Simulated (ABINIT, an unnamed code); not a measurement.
# YbP: heat capacity C_V against temperature, fitted and tested on a withheld row

System: YbP, 1 Yb and 1 P in the cell, space group Fm-3m. Cell as run: a = 3.877, b = 3.877, c = 3.877 Å, angles 60.0, 60.0, 60.0°, 2 atoms.

Method: DFT PBEsol, scalar-relativistic, plane waves, PseudoDojo norm-conserving, 4f in core pseudopotentials (the lanthanide files made for PBE) (ABINIT 10.8.3). Settings shared by all rows: cutoff 19 Ha, 8×8×8 k-mesh, nonlocal form Legendre, Gaussian occupations, smearing width 0.01 Ha, 4×4×4 q-mesh, DOS mesh 14×14×14. The base run prints -3.5 GPa, mostly the error of a finite basis; the relaxation, with a smoothed and higher cutoff, had brought the cell to rest. An error of this size shows a cutoff that is short for these files. These are harmonic frequencies at zero temperature: anharmonic shifts and linewidths and thermal expansion are left out. Spin-orbit coupling is left out, which can matter for the heavy elements here. The cutoff lies under the value recommended for these files.

Harmonic thermodynamic functions per atom, summed over the density of states scaled to three modes an atom; melting is ignored.

Results; the value marked ? is withheld:

| temperature (K) | heat capacity C_V (J/mol-atom/K) |
| --- | --- |
| 0 | 0.00 |
| 50 | 6.73 |
| 100 | 14.09 |
| 200 | 20.84 |
| 300 | 22.93 |
| 400 | 23.77 |
| 500 | 24.18 |
| 600 | 24.41 |
| 700 | ? |
| 800 | 24.64 |
| 900 | 24.70 |
| 1000 | 24.75 |

Choose a law, fit it, and give the withheld heat capacity C_V (temperature = 700 K).

**Law.** At high temperature the harmonic heat capacity approaches 3R as C_V = 3R (1 − Θ²/20T² + b/T⁴), a parabola in 1/T², with Θ the second-moment Debye temperature. Only rows above 0.85 × 3R are used. In symbols, C_V = c0 + c1 w + c2 w², w = 10⁴/T², with heat capacity C_V in J/mol-atom/K.

**Fit.** Least squares on 7 rows gives c0 = 24.9426, c1 = -19.5876 and c2 = 13.2611.

| temperature (K) | w | computed | fit | computed − fit |
| --- | --- | --- | --- | --- |
| 300 | 0.11111 | 22.93 | 22.930 | 0.000 |
| 400 | 0.0625 | 23.77 | 23.770 | 0.000 |
| 500 | 0.04 | 24.18 | 24.180 | 0.000 |
| 600 | 0.027778 | 24.41 | 24.409 | 0.001 |
| 800 | 0.015625 | 24.64 | 24.640 | 0.000 |
| 900 | 0.012346 | 24.70 | 24.703 | -0.003 |
| 1000 | 0.01 | 24.75 | 24.748 | 0.002 |

The intercept, 24.94, stands against 3R = 24.94 J/(mol K). From the linear term, Θ = √(−20 × 10⁴ c1 / c0) = 396 K.

**Prediction.** At temperature = 700 K, w = 0.020408, so the law predicts 24.548 J/mol-atom/K. The computed value is 24.55 J/mol-atom/K, within one unit of its last digit of the prediction. The row lies between fitted rows, so this is an interpolation. The miss is of the size of the rounding of the printed values.

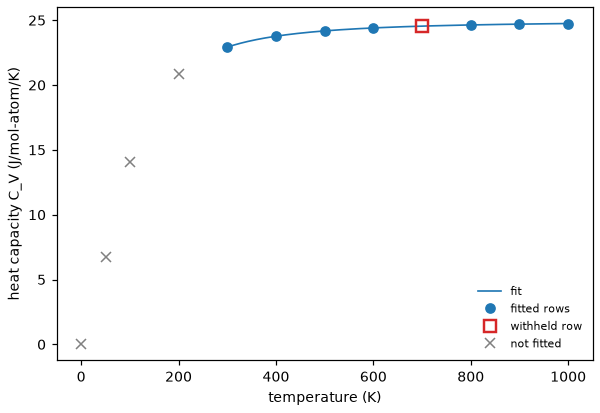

The rows, the fitted law and the withheld row.

Measured cost of this study's runs, whether or not they are used above (ABINIT, PBEsol, YbP, 2 atoms, k-mesh 8×8×8, cutoff 19 Ha), on shared hosts:

| run | q-mesh | hardware | wall time |
| --- | --- | --- | --- |
| single point | – | 8 MPI ranks of Intel Xeon Platinum 8259CL at 2.50GHz (Skylake/Cascade Lake) | 6.7 s |
| phonons by linear response | 4×4×4 | 8 MPI ranks of Intel Xeon Platinum 8259CL at 2.50GHz (Skylake/Cascade Lake) | 21 min |
| phonon density of states | 4×4×4 | 1 thread of Intel Xeon Platinum 8259CL at 2.50GHz (Skylake/Cascade Lake) | 0.88 s |

Each time is that of one step. Some steps read the files of earlier runs, which need not all be listed here.

[Hosts, paths, dates, database ids (printed as entryN), source tags and the programs' standing remarks are cut or masked in the printed files.]
